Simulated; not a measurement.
**AsBr (triplet): PBE, BLYP, r2SCAN, B97M-V, PBE0, B3LYP over vertical spin and charge gaps, def2-QZVPP**

Aim: run AsBr (triplet) with these functionals over vertical spin and charge gaps, and hold them against the top wave-function level at the same points.

The runs use an electronic-structure code, Gaussian basis; def2-QZVPP, all electrons in the functionals.

Plan: PBE, BLYP, r2SCAN, B97M-V, PBE0, B3LYP, at charge 0, triplet; charge 0, singlet; charge 0, quintet; charge 1, doublet; charge 1, quartet.

10 further runs of the same task are left out: 10 set aside as unsound or not needed.

## (1) The system

The geometry is a PBE0/def2-TZVP stationary point (not a proven minimum). No spin-orbit coupling is included. The filled d shell of As, Br may be among the frozen orbitals whatever the setting's name suggests; the logs give the count.

2 atoms, charge 0, spin multiplicity 3.

Atoms are counted from 1 here; the program's logs count them from 0.

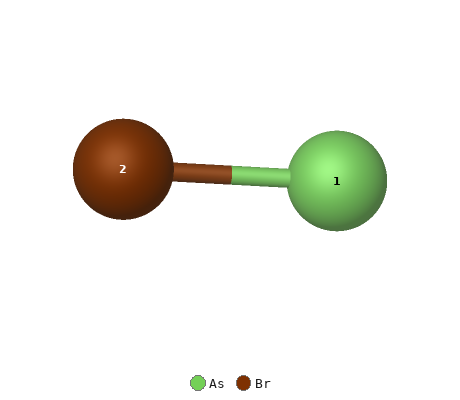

The structure; arsenic green, bromine brown; atoms are numbered from 1 in the order of the file.

Geometry (Å):

```xyz
2

As    0.00000    0.00000    0.00000
Br    0.00000    0.00000    2.29650
```

No dispersion term is added; B97M-V holds VV10 nonlocal correlation. B3LYP takes the VWN-RPA correlation.

The geometry shown and the zero of energy belong to the point charge 0, triplet. The yardstick, RCCSD(T), and other wave-function levels (R restricted, U unrestricted, valence and pair active spaces) come from earlier runs.

## (2) PBE, charge 0, triplet

in.yaml

```yaml
crystal:
  periodic: [false, false, false]
  atoms:
    - {symbol: As, position_ang: [0.000000, 0.000000, 0.000000]}
    - {symbol: Br, position_ang: [0.000000, 0.000000, 2.296500]}
basis:
  gaussian: {orbitals: "def2-QZVPP.json"}
magnetization: {spin_polarized: true, initial_magnetization: 2}
hamiltonian: {xc: {name: PBE}}
output: {orbitals: {seedname: orbitals}}
```

Launch:

```sh
dft run in.yaml --threads 1 --pin off --events-out ev --progress --plain --max-ram 2393MiB
```

The log of the run, shortened:

```text
Functional definition: PBE
  name "PBE"
  cite "Perdew, Burke & Ernzerhof, Phys. Rev. Lett. 77, 3865 (1996) doi:10.1103/PhysRevLett.77.3865"
  parent pbe
[...]
960 factors; their error is unknown
[...]
mean field -130870.75057576 eV, -4809.4113762782 hartree, gradient 1.5e-5 eV, S^2 2.003780; 0 other end points of the search recorded, 0 dependent functions left out
reference -130870.75060535 eV, -4809.4113773657 hartree; 35, 33 occupied and 143, 145 virtual orbitals, 960 factors
Total energy: -130870.75060535 eV, -4809.4113773657 hartree
```

It took 5 s on 1 thread of Arm Neoverse V2, shared host.

From the report: ⟨S²⟩ of the determinant 2.004 (pure triplet: 2.00).

## (3) PBE, charge 0, singlet

in.yaml, as its differences from that of step 2:

```diff
@@ -7,3 +7,3 @@
   gaussian: {orbitals: "def2-QZVPP.json"}
-magnetization: {spin_polarized: true, initial_magnetization: 2}
+magnetization: {spin_polarized: true, initial_magnetization: 0}
 hamiltonian: {xc: {name: PBE}}
```

Same command.

The log of the run, shortened:

```text
Functional definition: PBE
  name "PBE"
  cite "Perdew, Burke & Ernzerhof, Phys. Rev. Lett. 77, 3865 (1996) doi:10.1103/PhysRevLett.77.3865"
  parent pbe
[...]
960 factors; their error is unknown
[...]
mean field -130870.47160587 eV, -4809.4011243242 hartree, gradient 8.8e-6 eV, S^2 1.005577; 10 other end points of the search recorded, 0 dependent functions left out
reference -130870.47163436 eV, -4809.4011253709 hartree; 34, 34 occupied and 144, 144 virtual orbitals, 960 factors
Total energy: -130870.47163436 eV, -4809.4011253709 hartree
```

It took 38 s on 1 thread of Arm Neoverse V2, shared host; peak memory 0.39 GiB.

From the report: ⟨S²⟩ of the determinant 1.006 (pure singlet: 0.00). The determinant is far from a pure spin state, so its energy mixes those of several spin states (harmless only where they are near-degenerate, as at dissociation).

From charge 0, triplet: +26.9 kJ/mol.

## (4) PBE, charge 0, quintet

in.yaml, as its differences from that of step 3:

```diff
@@ -7,3 +7,3 @@
   gaussian: {orbitals: "def2-QZVPP.json"}
-magnetization: {spin_polarized: true, initial_magnetization: 0}
+magnetization: {spin_polarized: true, initial_magnetization: 4}
 hamiltonian: {xc: {name: PBE}}
```

The command is unchanged.

The log of the run, shortened:

```text
Functional definition: PBE
  name "PBE"
  cite "Perdew, Burke & Ernzerhof, Phys. Rev. Lett. 77, 3865 (1996) doi:10.1103/PhysRevLett.77.3865"
  parent pbe
[...]
960 factors; their error is unknown
[...]
mean field -130865.24873866 eV, -4809.2091874943 hartree, gradient 1.1e-6 eV, S^2 6.003095; 10 other end points of the search recorded, 0 dependent functions left out
reference -130865.24876925 eV, -4809.2091886185 hartree; 36, 32 occupied and 142, 146 virtual orbitals, 960 factors
Total energy: -130865.24876925 eV, -4809.2091886185 hartree
```

It took 31 s on 1 thread of Arm Neoverse V2, shared host; peak memory 0.36 GiB.

From the report: ⟨S²⟩ of the determinant 6.003 (pure quintet: 6.00).

From charge 0, triplet: +530.8 kJ/mol.

## (5) PBE, charge 1, doublet

in.yaml, as its differences from that of step 4:

```diff
@@ -7,3 +7,4 @@
   gaussian: {orbitals: "def2-QZVPP.json"}
-magnetization: {spin_polarized: true, initial_magnetization: 4}
+total_charge: 1
+magnetization: {spin_polarized: true, initial_magnetization: 1}
 hamiltonian: {xc: {name: PBE}}
```

Launched as before.

The log of the run, shortened:

```text
Functional definition: PBE
  name "PBE"
  cite "Perdew, Burke & Ernzerhof, Phys. Rev. Lett. 77, 3865 (1996) doi:10.1103/PhysRevLett.77.3865"
  parent pbe
[...]
960 factors; their error is unknown
[...]
mean field -130861.94995773 eV, -4809.0879595310 hartree, gradient 8.6e-5 eV, S^2 0.756658; 4 other end points of the search recorded, 0 dependent functions left out
reference -130861.94999117 eV, -4809.0879607598 hartree; 34, 33 occupied and 144, 145 virtual orbitals, 960 factors
Total energy: -130861.94999117 eV, -4809.0879607598 hartree
```

Wall time 17 s (1 thread of Arm Neoverse V2, shared host); peak memory 0.36 GiB.

From the report: ⟨S²⟩ of the determinant 0.757 (pure doublet: 0.75).

From charge 0, triplet: +849.1 kJ/mol.

## (6) PBE, charge 1, quartet

in.yaml, as its differences from that of step 5:

```diff
@@ -8,3 +8,3 @@
 total_charge: 1
-magnetization: {spin_polarized: true, initial_magnetization: 1}
+magnetization: {spin_polarized: true, initial_magnetization: 3}
 hamiltonian: {xc: {name: PBE}}
```

Launched as before.

The log of the run, shortened:

```text
Functional definition: PBE
  name "PBE"
  cite "Perdew, Burke & Ernzerhof, Phys. Rev. Lett. 77, 3865 (1996) doi:10.1103/PhysRevLett.77.3865"
  parent pbe
[...]
960 factors; their error is unknown
[...]
mean field -130859.31068148 eV, -4808.9909679178 hartree, gradient 4.0e-6 eV, S^2 3.755353; 7 other end points of the search recorded, 0 dependent functions left out
reference -130859.31071754 eV, -4808.9909692432 hartree; 35, 32 occupied and 143, 146 virtual orbitals, 960 factors
Total energy: -130859.31071754 eV, -4808.9909692432 hartree
```

It took 20 s on 1 thread of Arm Neoverse V2, shared host; peak memory 0.36 GiB.

From the report: ⟨S²⟩ of the determinant 3.755 (pure quartet: 3.75).

From charge 0, triplet: +1103.8 kJ/mol.

## (7) BLYP, charge 0, triplet

in.yaml

```yaml
crystal:
  periodic: [false, false, false]
  atoms:
    - {symbol: As, position_ang: [0.000000, 0.000000, 0.000000]}
    - {symbol: Br, position_ang: [0.000000, 0.000000, 2.296500]}
basis:
  gaussian: {orbitals: "def2-QZVPP.json"}
magnetization: {spin_polarized: true, initial_magnetization: 2}
hamiltonian: {xc: {name: BLYP}}
```

Same command.

The log of the run, shortened:

```text
Functional definition: BLYP
  name "BLYP"
  cite "Becke, Phys. Rev. A 38, 3098 (1988) doi:10.1103/PhysRevA.38.3098"
  cite "Lee, Yang & Parr, Phys. Rev. B 37, 785 (1988) doi:10.1103/PhysRevB.37.785"
[...]
960 factors; their error is unknown
[...]
mean field -130892.55563864 eV, -4810.2126975594 hartree, gradient 1.6e-5 eV, S^2 2.002693; 0 other end points of the search recorded, 0 dependent functions left out
reference -130892.55588289 eV, -4810.2127065354 hartree; 35, 33 occupied and 143, 145 virtual orbitals, 960 factors
Total energy: -130892.55588289 eV, -4810.2127065354 hartree
```

Run time: 5.5 s. Hardware: 1 thread of Arm Neoverse V2, shared host.

From the report: ⟨S²⟩ of the determinant 2.003 (pure triplet: 2.00).

## (8) BLYP, charge 0, singlet

in.yaml, as its differences from that of step 7:

```diff
@@ -7,3 +7,3 @@
   gaussian: {orbitals: "def2-QZVPP.json"}
-magnetization: {spin_polarized: true, initial_magnetization: 2}
+magnetization: {spin_polarized: true, initial_magnetization: 0}
 hamiltonian: {xc: {name: BLYP}}
```

The command is unchanged.

The log of the run, shortened:

```text
Functional definition: BLYP
  name "BLYP"
  cite "Becke, Phys. Rev. A 38, 3098 (1988) doi:10.1103/PhysRevA.38.3098"
  cite "Lee, Yang & Parr, Phys. Rev. B 37, 785 (1988) doi:10.1103/PhysRevB.37.785"
[...]
960 factors; their error is unknown
[...]
mean field -130892.33858935 eV, -4810.2047211449 hartree, gradient 2.1e-5 eV, S^2 1.004024; 9 other end points of the search recorded, 0 dependent functions left out
reference -130892.33883402 eV, -4810.2047301364 hartree; 34, 34 occupied and 144, 144 virtual orbitals, 960 factors
Total energy: -130892.33883402 eV, -4810.2047301364 hartree
```

Wall time 42 s (1 thread of Arm Neoverse V2, shared host); peak memory 0.42 GiB.

From the report: ⟨S²⟩ of the determinant 1.004 (pure singlet: 0.00). The determinant is far from a pure spin state, so its energy mixes those of several spin states (harmless only where they are near-degenerate, as at dissociation).

From charge 0, triplet: +20.9 kJ/mol.

## (9) BLYP, charge 0, quintet

in.yaml, as its differences from that of step 8:

```diff
@@ -7,3 +7,3 @@
   gaussian: {orbitals: "def2-QZVPP.json"}
-magnetization: {spin_polarized: true, initial_magnetization: 0}
+magnetization: {spin_polarized: true, initial_magnetization: 4}
 hamiltonian: {xc: {name: BLYP}}
```

Same command.

The log of the run, shortened:

```text
Functional definition: BLYP
  name "BLYP"
  cite "Becke, Phys. Rev. A 38, 3098 (1988) doi:10.1103/PhysRevA.38.3098"
  cite "Lee, Yang & Parr, Phys. Rev. B 37, 785 (1988) doi:10.1103/PhysRevB.37.785"
[...]
960 factors; their error is unknown
[...]
mean field -130886.90929541 eV, -4810.0051982727 hartree, gradient 1.4e-5 eV, S^2 6.002518; 9 other end points of the search recorded, 0 dependent functions left out
reference -130886.90953547 eV, -4810.0052070948 hartree; 36, 32 occupied and 142, 146 virtual orbitals, 960 factors
Total energy: -130886.90953547 eV, -4810.0052070948 hartree
```

Run time: 30 s. Hardware: 1 thread of Arm Neoverse V2, shared host; peak memory 0.35 GiB.

From the report: ⟨S²⟩ of the determinant 6.003 (pure quintet: 6.00).

From charge 0, triplet: +544.8 kJ/mol.

## (10) BLYP, charge 1, doublet

in.yaml, as its differences from that of step 9:

```diff
@@ -7,3 +7,4 @@
   gaussian: {orbitals: "def2-QZVPP.json"}
-magnetization: {spin_polarized: true, initial_magnetization: 4}
+total_charge: 1
+magnetization: {spin_polarized: true, initial_magnetization: 1}
 hamiltonian: {xc: {name: BLYP}}
```

The command is unchanged.

The log of the run, shortened:

```text
Functional definition: BLYP
  name "BLYP"
  cite "Becke, Phys. Rev. A 38, 3098 (1988) doi:10.1103/PhysRevA.38.3098"
  cite "Lee, Yang & Parr, Phys. Rev. B 37, 785 (1988) doi:10.1103/PhysRevB.37.785"
[...]
960 factors; their error is unknown
[...]
mean field -130883.98061341 eV, -4809.8975711943 hartree, gradient 1.3e-5 eV, S^2 0.753867; 5 other end points of the search recorded, 0 dependent functions left out
reference -130883.98086834 eV, -4809.8975805627 hartree; 34, 33 occupied and 144, 145 virtual orbitals, 960 factors
Total energy: -130883.98086834 eV, -4809.8975805627 hartree
```

Wall time 21 s (1 thread of Arm Neoverse V2, shared host); peak memory 0.37 GiB.

From the report: ⟨S²⟩ of the determinant 0.754 (pure doublet: 0.75).

From charge 0, triplet: +827.4 kJ/mol.

## (11) BLYP, charge 1, quartet

in.yaml, as its differences from that of step 10:

```diff
@@ -8,3 +8,3 @@
 total_charge: 1
-magnetization: {spin_polarized: true, initial_magnetization: 1}
+magnetization: {spin_polarized: true, initial_magnetization: 3}
 hamiltonian: {xc: {name: BLYP}}
```

Launched as before.

The log of the run, shortened:

```text
Functional definition: BLYP
  name "BLYP"
  cite "Becke, Phys. Rev. A 38, 3098 (1988) doi:10.1103/PhysRevA.38.3098"
  cite "Lee, Yang & Parr, Phys. Rev. B 37, 785 (1988) doi:10.1103/PhysRevB.37.785"
[...]
960 factors; their error is unknown
[...]
mean field -130881.21734949 eV, -4809.7960231183 hartree, gradient 2.1e-6 eV, S^2 3.753763; 7 other end points of the search recorded, 0 dependent functions left out
reference -130881.21760768 eV, -4809.7960326067 hartree; 35, 32 occupied and 143, 146 virtual orbitals, 960 factors
Total energy: -130881.21760768 eV, -4809.7960326067 hartree
```

Wall time 19 s (1 thread of Arm Neoverse V2, shared host); peak memory 0.39 GiB.

From the report: ⟨S²⟩ of the determinant 3.754 (pure quartet: 3.75).

From charge 0, triplet: +1094.0 kJ/mol.

## (12) r2SCAN, charge 0, triplet

in.yaml

```yaml
crystal:
  periodic: [false, false, false]
  atoms:
    - {symbol: As, position_ang: [0.000000, 0.000000, 0.000000]}
    - {symbol: Br, position_ang: [0.000000, 0.000000, 2.296500]}
basis:
  gaussian: {orbitals: "def2-QZVPP.json"}
magnetization: {spin_polarized: true, initial_magnetization: 2}
hamiltonian: {xc: {name: r2SCAN}}
```

Same command.

The log of the run, shortened:

```text
Functional definition: r2SCAN
  name "r2SCAN"
  cite "Furness, Kaplan, Ning, Perdew & Sun, J. Phys. Chem. Lett. 11, 8208 (2020) doi:10.1021/acs.jpclett.0c02405"
  cite "Furness, Kaplan, Ning, Perdew & Sun, J. Phys. Chem. Lett. 11, 9248 (2020) doi:10.1021/acs.jpclett.0c03077"
  parent r2scan
[...]
960 factors; their error is unknown
[...]
mean field -130889.55618194 eV, -4810.1024695587 hartree, gradient 8.7e-5 eV, S^2 2.008096; 0 other end points of the search recorded, 0 dependent functions left out
reference -130889.55619381 eV, -4810.1024699948 hartree; 35, 33 occupied and 143, 145 virtual orbitals, 960 factors
Total energy: -130889.55619381 eV, -4810.1024699948 hartree
```

Wall time 12 s (1 thread of Arm Neoverse V2, shared host); peak memory 0.26 GiB.

From the report: ⟨S²⟩ of the determinant 2.008 (pure triplet: 2.00).

## (13) r2SCAN, charge 0, singlet

in.yaml, as its differences from that of step 12:

```diff
@@ -7,3 +7,3 @@
   gaussian: {orbitals: "def2-QZVPP.json"}
-magnetization: {spin_polarized: true, initial_magnetization: 2}
+magnetization: {spin_polarized: true, initial_magnetization: 0}
 hamiltonian: {xc: {name: r2SCAN}}
```

Launched as before.

The log of the run, shortened:

```text
Functional definition: r2SCAN
  name "r2SCAN"
  cite "Furness, Kaplan, Ning, Perdew & Sun, J. Phys. Chem. Lett. 11, 8208 (2020) doi:10.1021/acs.jpclett.0c02405"
  cite "Furness, Kaplan, Ning, Perdew & Sun, J. Phys. Chem. Lett. 11, 9248 (2020) doi:10.1021/acs.jpclett.0c03077"
  parent r2scan
[...]
960 factors; their error is unknown
[...]
mean field -130889.28030924 eV, -4810.0923314240 hartree, gradient 1.1e-5 eV, S^2 1.012809; 5 other end points of the search recorded, 0 dependent functions left out
reference -130889.28032098 eV, -4810.0923318552 hartree; 34, 34 occupied and 144, 144 virtual orbitals, 960 factors
Total energy: -130889.28032098 eV, -4810.0923318552 hartree
```

It took 72 s on 1 thread of Arm Neoverse V2, shared host; peak memory 0.44 GiB.

From the report: ⟨S²⟩ of the determinant 1.013 (pure singlet: 0.00). The determinant is far from a pure spin state, so its energy mixes those of several spin states (harmless only where they are near-degenerate, as at dissociation).

From charge 0, triplet: +26.6 kJ/mol.

## (14) r2SCAN, charge 0, quintet

in.yaml, as its differences from that of step 13:

```diff
@@ -7,3 +7,3 @@
   gaussian: {orbitals: "def2-QZVPP.json"}
-magnetization: {spin_polarized: true, initial_magnetization: 0}
+magnetization: {spin_polarized: true, initial_magnetization: 4}
 hamiltonian: {xc: {name: r2SCAN}}
```

Launched as before.

The log of the run, shortened:

```text
Functional definition: r2SCAN
  name "r2SCAN"
  cite "Furness, Kaplan, Ning, Perdew & Sun, J. Phys. Chem. Lett. 11, 8208 (2020) doi:10.1021/acs.jpclett.0c02405"
  cite "Furness, Kaplan, Ning, Perdew & Sun, J. Phys. Chem. Lett. 11, 9248 (2020) doi:10.1021/acs.jpclett.0c03077"
  parent r2scan
[...]
960 factors; their error is unknown
[...]
mean field -130884.03891212 eV, -4809.8997136326 hartree, gradient 8.4e-6 eV, S^2 6.006022; 11 other end points of the search recorded, 0 dependent functions left out
reference -130884.03892384 eV, -4809.8997140632 hartree; 36, 32 occupied and 142, 146 virtual orbitals, 960 factors
Total energy: -130884.03892384 eV, -4809.8997140632 hartree
```

It took 86 s on 1 thread of Arm Neoverse V2, shared host; peak memory 0.43 GiB.

From the report: ⟨S²⟩ of the determinant 6.006 (pure quintet: 6.00).

From charge 0, triplet: +532.3 kJ/mol.

## (15) r2SCAN, charge 1, doublet

in.yaml, as its differences from that of step 14:

```diff
@@ -7,3 +7,4 @@
   gaussian: {orbitals: "def2-QZVPP.json"}
-magnetization: {spin_polarized: true, initial_magnetization: 4}
+total_charge: 1
+magnetization: {spin_polarized: true, initial_magnetization: 1}
 hamiltonian: {xc: {name: r2SCAN}}
```

The command is unchanged.

The log of the run, shortened:

```text
Functional definition: r2SCAN
  name "r2SCAN"
  cite "Furness, Kaplan, Ning, Perdew & Sun, J. Phys. Chem. Lett. 11, 8208 (2020) doi:10.1021/acs.jpclett.0c02405"
  cite "Furness, Kaplan, Ning, Perdew & Sun, J. Phys. Chem. Lett. 11, 9248 (2020) doi:10.1021/acs.jpclett.0c03077"
  parent r2scan
[...]
960 factors; their error is unknown
[...]
mean field -130880.47413451 eV, -4809.7687104717 hartree, gradient 3.1e-5 eV, S^2 0.758275; 3 other end points of the search recorded, 0 dependent functions left out
reference -130880.47414764 eV, -4809.7687109541 hartree; 34, 33 occupied and 144, 145 virtual orbitals, 960 factors
Total energy: -130880.47414764 eV, -4809.7687109541 hartree
```

Run time: 25 s. Hardware: 1 thread of Arm Neoverse V2, shared host; peak memory 0.36 GiB.

From the report: ⟨S²⟩ of the determinant 0.758 (pure doublet: 0.75).

From charge 0, triplet: +876.3 kJ/mol.

## (16) r2SCAN, charge 1, quartet

in.yaml, as its differences from that of step 15:

```diff
@@ -8,3 +8,3 @@
 total_charge: 1
-magnetization: {spin_polarized: true, initial_magnetization: 1}
+magnetization: {spin_polarized: true, initial_magnetization: 3}
 hamiltonian: {xc: {name: r2SCAN}}
```

Same command.

The log of the run, shortened:

```text
Functional definition: r2SCAN
  name "r2SCAN"
  cite "Furness, Kaplan, Ning, Perdew & Sun, J. Phys. Chem. Lett. 11, 8208 (2020) doi:10.1021/acs.jpclett.0c02405"
  cite "Furness, Kaplan, Ning, Perdew & Sun, J. Phys. Chem. Lett. 11, 9248 (2020) doi:10.1021/acs.jpclett.0c03077"
  parent r2scan
[...]
960 factors; their error is unknown
[...]
mean field -130878.06446362 eV, -4809.6801566996 hartree, gradient 1.2e-5 eV, S^2 3.763286; 8 other end points of the search recorded, 0 dependent functions left out
reference -130878.06447738 eV, -4809.6801572054 hartree; 35, 32 occupied and 143, 146 virtual orbitals, 960 factors
Total energy: -130878.06447738 eV, -4809.6801572054 hartree
```

It took 45 s on 1 thread of Arm Neoverse V2, shared host; peak memory 0.4 GiB.

From the report: ⟨S²⟩ of the determinant 3.763 (pure quartet: 3.75).

From charge 0, triplet: +1108.8 kJ/mol.

## (17) B97M-V, charge 0, triplet

in.yaml

```yaml
crystal:
  periodic: [false, false, false]
  atoms:
    - {symbol: As, position_ang: [0.000000, 0.000000, 0.000000]}
    - {symbol: Br, position_ang: [0.000000, 0.000000, 2.296500]}
basis:
  gaussian: {orbitals: "def2-QZVPP.json"}
magnetization: {spin_polarized: true, initial_magnetization: 2}
hamiltonian: {xc: {name: B97M-V}}
```

Same command.

The log of the run, shortened:

```text
Functional definition: B97M-V
  name "B97M-V"
  cite "Mardirossian & Head-Gordon, J. Chem. Phys. 142, 074111 (2015) doi:10.1063/1.4907719"
  cite "Becke, J. Chem. Phys. 107, 8554 (1997) doi:10.1063/1.475007"
  cite "Vydrov & Van Voorhis, J. Chem. Phys. 133, 244103 (2010) doi:10.1063/1.3521275"
  # Of w^i u^j: cxij and so on, Table III.
[...]
  gx(w, u) = cx00 + cx01*u + cx02*u^2 + (cx10 + cx11*u)*w
[...]
  gos(w, u) = cos00 + cos01*u + cos03*u^3 + cos10*w + cos32*w^3*u^2
[...]
      + integral(e_c_pw_mod_opposite_spin*gos(b97_w_opposite, b97_u_opposite)) + vv10(b, c)
960 factors; their error is unknown
[...]
mean field -130866.13285866 eV, -4809.2416783050 hartree, gradient 4.5e-5 eV, S^2 2.006328; 0 other end points of the search recorded, 0 dependent functions left out
reference -130866.13290207 eV, -4809.2416799002 hartree; 35, 33 occupied and 143, 145 virtual orbitals, 960 factors
Total energy: -130866.13290207 eV, -4809.2416799002 hartree
```

It took 22 s on 1 thread of Arm Neoverse V2, shared host; peak memory 0.32 GiB.

From the report: ⟨S²⟩ of the determinant 2.006 (pure triplet: 2.00).

## (18) B97M-V, charge 0, singlet

in.yaml, as its differences from that of step 17:

```diff
@@ -7,3 +7,3 @@
   gaussian: {orbitals: "def2-QZVPP.json"}
-magnetization: {spin_polarized: true, initial_magnetization: 2}
+magnetization: {spin_polarized: true, initial_magnetization: 0}
 hamiltonian: {xc: {name: B97M-V}}
```

The command is unchanged.

The log of the run, shortened:

```text
Functional definition: B97M-V
  name "B97M-V"
  cite "Mardirossian & Head-Gordon, J. Chem. Phys. 142, 074111 (2015) doi:10.1063/1.4907719"
  cite "Becke, J. Chem. Phys. 107, 8554 (1997) doi:10.1063/1.475007"
  cite "Vydrov & Van Voorhis, J. Chem. Phys. 133, 244103 (2010) doi:10.1063/1.3521275"
  # Of w^i u^j: cxij and so on, Table III.
[...]
  gx(w, u) = cx00 + cx01*u + cx02*u^2 + (cx10 + cx11*u)*w
[...]
  gos(w, u) = cos00 + cos01*u + cos03*u^3 + cos10*w + cos32*w^3*u^2
[...]
      + integral(e_c_pw_mod_opposite_spin*gos(b97_w_opposite, b97_u_opposite)) + vv10(b, c)
960 factors; their error is unknown
[...]
mean field -130865.83676228 eV, -4809.2307969636 hartree, gradient 6.7e-5 eV, S^2 1.009073; 6 other end points of the search recorded, 0 dependent functions left out
reference -130865.83680419 eV, -4809.2307985038 hartree; 34, 34 occupied and 144, 144 virtual orbitals, 960 factors
Total energy: -130865.83680419 eV, -4809.2307985038 hartree
```

It took 1.7 min on 1 thread of Arm Neoverse V2, shared host; peak memory 0.5 GiB.

From the report: ⟨S²⟩ of the determinant 1.009 (pure singlet: 0.00). The determinant is far from a pure spin state, so its energy mixes those of several spin states (harmless only where they are near-degenerate, as at dissociation).

From charge 0, triplet: +28.6 kJ/mol.

(Continued in part 2 of 2.)
